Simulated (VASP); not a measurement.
# Where the states of La lie

La (space group P6₃/mmc, No. 194), a = 3.770 Å and c = 12.159 Å. Calculated in VASP with the PBE functional (8 × 8 × 3 k-points). Zero is the Fermi level.

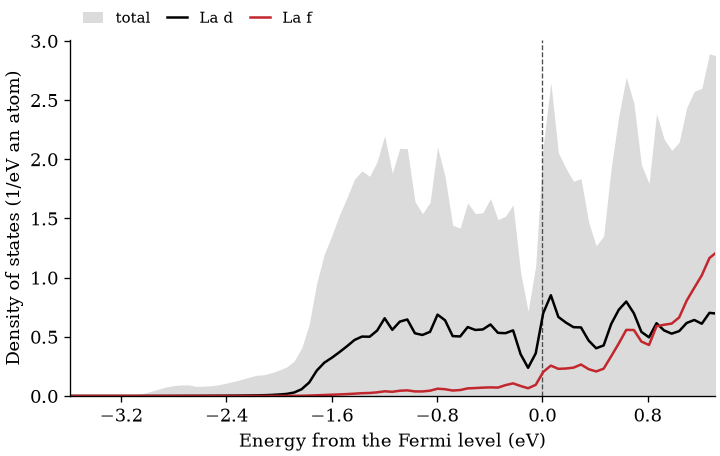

At the Fermi level there are 2.0 states per eV and atom. By $\gamma = \pi^2 k_B^2 N(E_F)/3$ this means an electronic heat capacity of 4.6 mJ/(mol K²) times the temperature, before electron–phonon coupling raises it. From about −3.1 eV up to zero the filled states follow one another without a break and hold 3 electrons an atom. The run's other 8 electrons an atom lie deeper. What lies between the atoms' spheres is in the total alone. PBE puts the empty La 4f states 2 to 3 eV too low.

Measured cost: 56 s on 4 MPI ranks of AMD EPYC 7R43 (Zen 3), shared host (VASP, SCF and DOS, PBE, La, 4 atoms, k-mesh 8×8×3, cutoff 400 eV).
